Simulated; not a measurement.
## Run report: Si₂H₄O₂ (charge +1), geometry relaxation

Si₂H₄O₂ (cyclo-(H2SiO)2), charge +1, multiplicity 2, computed with UKS PBE0-D4/def2-SVP.

The geometry: PBE0-D4/def2-SVP start. Figures and captions count atoms from 1; the log counts them from 0 in places.

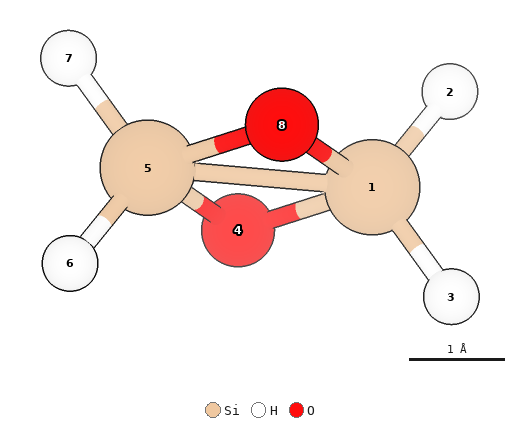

Figure 1. The input geometry (ball-and-stick view, seen at a tilt; atoms are numbered from 1 in the order of the input).

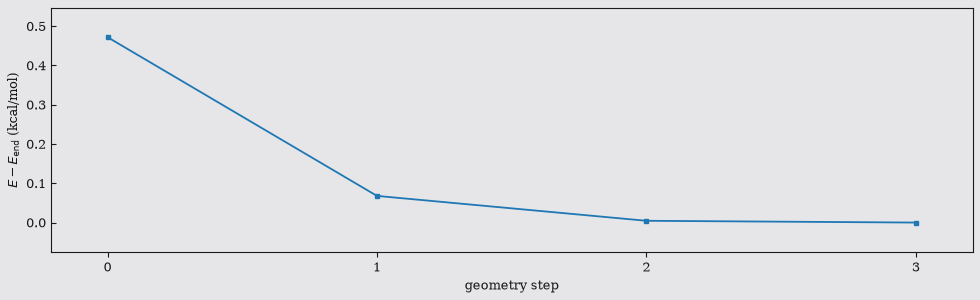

Figure 2. Progress of the relaxation, step by step (the first geometry is step 0 here and step 1 in the log).

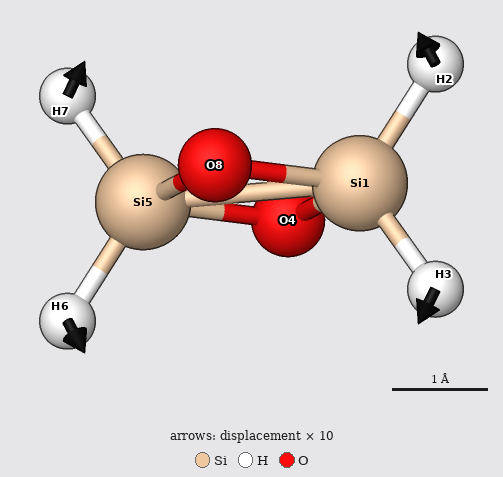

Figure 3. The starting structure with the displacements as black arrows, magnified 10 times (ball-and-stick view, seen at a tilt). The two geometries are laid on each other by the best rigid fit. After 3 geometry steps the energy has fallen by 0.47 kcal/mol. Largest force component: 0.3 eV/Å at the start, 0.008 eV/Å at the end. The largest moves after the best rigid fit, 0.042 Å, are those of H2, H3, H6 and H7. By element the largest moves are H 0.042 Å, Si 0.008 Å, O 0.004 Å. Among the contacts that change: Si1–H2 1.486 → 1.502 Å, Si1–Si5 2.410 → 2.425 Å, O4–Si5 1.697 → 1.705 Å. Among the angles that change: H2–Si1–H3 111.1° → 114.4°. (Atoms are counted from 1 in the order of the input.)

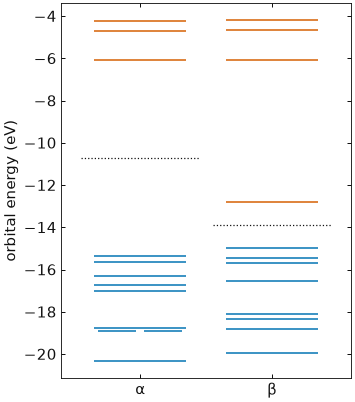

Figure 4. Orbital energies near the frontier for α and β spins; the dotted line parts filled from empty levels, and levels within 0.02 eV of each other stand side by side. α: highest filled −15.34 eV, lowest empty −6.09 eV, 9.25 eV apart; β: highest filled −14.99 eV, lowest empty −12.80 eV, 2.19 eV apart.

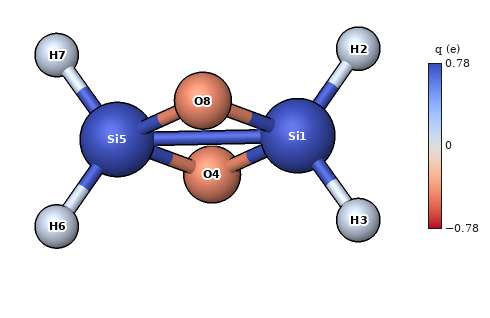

Figure 5. Mulliken charges, as the colour of each atom (ball-and-stick view, seen at a tilt; atoms are numbered from 1 in the order of the input; Mulliken charges depend strongly on the basis). By element: Si +0.74, H +0.10 and O −0.44 e.

These pictures come from the run below.

## Input file
```yaml
crystal:
  periodic: [false, false, false]
  atoms:
    - {symbol: Si, position_ang: [-0.066504, -0.718337, -0.964925]}
    - {symbol: H, position_ang: [0.133972, -0.265086, -2.365969]}
    - {symbol: H, position_ang: [-0.359801, -2.174215, -0.910619]}
    - {symbol: O, position_ang: [-1.169177, 0.232115, -0.092220]}
    - {symbol: Si, position_ang: [0.066503, 0.718345, 0.964916]}
    - {symbol: H, position_ang: [-0.133976, 0.265042, 2.365944]}
    - {symbol: H, position_ang: [0.359802, 2.174225, 0.910666]}
    - {symbol: O, position_ang: [1.169181, -0.232089, 0.092198]}
basis:
  gaussian: {orbitals: def2-SVP}
total_charge: 1
magnetization: {spin_polarized: true, initial_magnetization: 1}
hamiltonian: {xc: pbe0, dispersion: d4}
scf: {omitted_lower_state_checks: [starts]}
output: {orbitals: {seedname: orbitals}}
relax: {f_tol: 0.02, max_steps: 100}
```

Run as:
```bash
dft run in.yaml --threads 4 --pin off --events-out ev --progress --plain --max-ram 3916MiB
```

## Output
```
Functional definition: PBE0
  name "PBE0"
  cite "Adamo & Barone, J. Chem. Phys. 110, 6158 (1999) doi:10.1063/1.478522"
  cite "Perdew, Burke & Ernzerhof, Phys. Rev. Lett. 77, 3865 (1996) doi:10.1103/PhysRevLett.77.3865"
  parent pbe
  parameter a = 0.25
  parameter kappa = 0.804
  parameter beta = 0.06672455060314922
  exchange = (1 - a)*pbe_x(kappa = kappa, mu = beta*pi^2/3) + a*exact_x
  correlation = pbe_c(beta = beta)
these checks for a lower state are left out or cut short: starts
839 factors; integrals over basis functions are off by at most 3.1e-4 eV
mean field evaluation 1: about -19871.5865 eV, gradient 6.5e1 eV
mean field evaluation 2: about -19825.1301 eV, gradient 1.2e2 eV
mean field evaluation 4: about -19887.5894 eV, gradient 2.4e0 eV
mean field evaluation 8: about -19887.6272 eV, gradient 5.0e-2 eV
mean field evaluation 16: about -19887.6272 eV, gradient 5.8e-5 eV
mean field -19887.62722593 eV, -730.8568202352 hartree, gradient 1.7e-5 eV, S^2 0.757750; 0 other end points of the search recorded, 0 dependent functions left out
the calculation of the forces begins
reference -19887.62725018 eV, -730.8568211261 hartree; 24, 23 occupied and 60, 61 virtual orbitals, 839 factors
relax step   1: F+E_penalty+E_count = -19887.75156525 eV  Δ(F+E_penalty+E_count) = +0.000e0 eV  max|allowed force component| = 3.037e-1 eV/Å  Δτ_max = 0.0000 Å  (35 SCF iters, accepted)
these checks for a lower state are left out or cut short: starts, cluster_reference, orbital_swaps, neighbouring_geometries, increment
839 factors; integrals over basis functions are off by at most 3.1e-4 eV
mean field -19887.64478611 eV, -730.8574655599 hartree, gradient 2.4e-5 eV, S^2 0.757893; 0 other end points of the search recorded, 0 dependent functions left out
the calculation of the forces begins
reference -19887.64481033 eV, -730.8574664498 hartree; 24, 23 occupied and 60, 61 virtual orbitals, 839 factors
relax step   2: F+E_penalty+E_count = -19887.76909361 eV  Δ(F+E_penalty+E_count) = -1.753e-2 eV  max|allowed force component| = 1.631e-1 eV/Å  Δτ_max = 0.0266 Å  (34 SCF iters, accepted)
these checks for a lower state are left out or cut short: starts, cluster_reference, orbital_swaps, neighbouring_geometries, increment
839 factors; integrals over basis functions are off by at most 3.1e-4 eV
mean field evaluation 32: about -19887.6475 eV, gradient 1.5e-5 eV
mean field -19887.64754901 eV, -730.8575670944 hartree, gradient 1.5e-5 eV, S^2 0.757911; 0 other end points of the search recorded, 0 dependent functions left out
the calculation of the forces begins
reference -19887.64757319 eV, -730.8575679829 hartree; 24, 23 occupied and 60, 61 virtual orbitals, 839 factors
relax step   3: F+E_penalty+E_count = -19887.77184115 eV  Δ(F+E_penalty+E_count) = -2.748e-3 eV  max|allowed force component| = 6.536e-2 eV/Å  Δτ_max = 0.0146 Å  (34 SCF iters, accepted)
these checks for a lower state are left out or cut short: starts, cluster_reference, orbital_swaps, neighbouring_geometries, increment
839 factors; integrals over basis functions are off by at most 3.2e-4 eV
mean field -19887.64775508 eV, -730.8575746672 hartree, gradient 2.1e-5 eV, S^2 0.757886; 0 other end points of the search recorded, 0 dependent functions left out
the calculation of the forces begins
reference -19887.64777924 eV, -730.8575755554 hartree; 24, 23 occupied and 60, 61 virtual orbitals, 839 factors
relax step   4: F+E_penalty+E_count = -19887.77203740 eV  Δ(F+E_penalty+E_count) = -1.962e-4 eV  max|allowed force component| = 8.031e-3 eV/Å  Δτ_max = 0.0016 Å  (32 SCF iters, accepted)
these checks for a lower state are left out or cut short: starts
839 factors; integrals over basis functions are off by at most 3.2e-4 eV
mean field -19887.64775508 eV, -730.8575746672 hartree, gradient 2.1e-5 eV, S^2 0.757886; 0 other end points of the search recorded, 0 dependent functions left out
the calculation of the forces begins
reference -19887.64777924 eV, -730.8575755554 hartree; 24, 23 occupied and 60, 61 virtual orbitals, 839 factors
Total energy: -19887.77206157 eV, -730.8621428465 hartree
Atom 0 at    -0.066926    -0.722892    -0.971040 Å, force    -0.000573    -0.005995    -0.007969 eV/Å
Atom 1 at     0.142560    -0.224368    -2.372375 Å, force    -0.000585    -0.000348     0.006568 eV/Å
Atom 2 at    -0.366221    -2.191540    -0.872823 Å, force     0.001144     0.006334     0.001459 eV/Å
Atom 3 at    -1.172674     0.232795    -0.092485 Å, force     0.004883    -0.000934     0.000359 eV/Å
Atom 4 at     0.066924     0.722897     0.971033 Å, force     0.000529     0.005916     0.008031 eV/Å
Atom 5 at    -0.142559     0.224360     2.372366 Å, force     0.000591     0.000362    -0.006564 eV/Å
Atom 6 at     0.366224     2.191545     0.872830 Å, force    -0.001139    -0.006335    -0.001474 eV/Å
Atom 7 at     1.172672    -0.232797     0.092484 Å, force    -0.004850     0.000998    -0.000409 eV/Å
Dipole moment:     0.000004     0.000005    -0.000004 e Å
Checks for a lower state left out: starts
```

## Trajectory as extended XYZ (Å, eV, eV/Å), 4 frames, from step=1 to step=4
```
8
Properties=species:S:1:pos:R:3:forces:R:3 step=1 energy=-19887.75156
Si   -0.0665   -0.7183   -0.9649   -0.0049  -0.0528  -0.0710
H     0.1340   -0.2651   -2.3660    0.0568   0.1801  -0.2674
H    -0.3598   -2.1742   -0.9106   -0.0683  -0.3037   0.1014
O    -1.1692    0.2321   -0.0922   -0.1788   0.0355  -0.0141
Si    0.0665    0.7183    0.9649    0.0049   0.0529   0.0710
H    -0.1340    0.2650    2.3659   -0.0569  -0.1801   0.2674
H     0.3598    2.1742    0.9107    0.0683   0.3037  -0.1014
O     1.1692   -0.2321    0.0922    0.1788  -0.0355   0.0141
8
Properties=species:S:1:pos:R:3:forces:R:3 step=2 energy=-19887.76909
Si   -0.0667   -0.7205   -0.9678   -0.0092  -0.0997  -0.1339
H     0.1395   -0.2400   -2.3729    0.0137   0.0505  -0.0460
H    -0.3643   -2.1877   -0.8881   -0.0143  -0.0577   0.0364
O    -1.1689    0.2320   -0.0922   -0.1631   0.0324  -0.0129
Si    0.0667    0.7205    0.9678    0.0092   0.0997   0.1339
H    -0.1395    0.2400    2.3729   -0.0137  -0.0505   0.0460
H     0.3643    2.1877    0.8882    0.0143   0.0577  -0.0364
O     1.1689   -0.2320    0.0922    0.1631  -0.0324   0.0129
8
Properties=species:S:1:pos:R:3:forces:R:3 step=3 energy=-19887.77184
Si   -0.0669   -0.7222   -0.9701   -0.0045  -0.0486  -0.0654
H     0.1424   -0.2257   -2.3733   -0.0021  -0.0027   0.0195
H    -0.3662   -2.1920   -0.8744    0.0036   0.0192   0.0028
O    -1.1715    0.2326   -0.0924   -0.0489   0.0097  -0.0038
Si    0.0669    0.7222    0.9701    0.0045   0.0487   0.0653
H    -0.1424    0.2257    2.3733    0.0021   0.0027  -0.0195
H     0.3662    2.1920    0.8744   -0.0036  -0.0192  -0.0028
O     1.1715   -0.2325    0.0924    0.0489  -0.0097   0.0039
8
Properties=species:S:1:pos:R:3:forces:R:3 step=4 energy=-19887.77204
Si   -0.0669   -0.7229   -0.9710   -0.0006  -0.0060  -0.0080
H     0.1426   -0.2244   -2.3724   -0.0006  -0.0003   0.0066
H    -0.3662   -2.1915   -0.8728    0.0011   0.0063   0.0015
O    -1.1727    0.2328   -0.0925    0.0049  -0.0009   0.0004
Si    0.0669    0.7229    0.9710    0.0005   0.0059   0.0080
H    -0.1426    0.2244    2.3724    0.0006   0.0004  -0.0066
H     0.3662    2.1915    0.8728   -0.0011  -0.0063  -0.0015
O     1.1727   -0.2328    0.0925   -0.0049   0.0010  -0.0004
```

## Results in brief

```json
{"quantity": "outcome", "value": "converged"}
{"quantity": "total energy", "value": "−19887.7721 eV"}
{"quantity": "mean-field energy", "value": "−19887.6478 eV"}
{"quantity": "dispersion energy", "value": "−0.1243 eV"}
{"quantity": "⟨S²⟩", "value": "0.758"}
{"quantity": "SCF solution under orbital rotations", "value": "stable"}
{"quantity": "HOMO (either spin)", "value": "−14.99 eV"}
{"quantity": "LUMO (either spin)", "value": "−12.80 eV"}
{"quantity": "largest force (length of the vector) at the end", "value": "0.010 eV/Å"}
{"quantity": "hardware", "value": "4 threads of Arm Neoverse V2, 95 GiB of memory available, shared host"}
{"quantity": "wall time", "value": "7.5 s (CPU time 26 s)"}
{"quantity": "peak memory", "value": "0.23 GiB"}
```
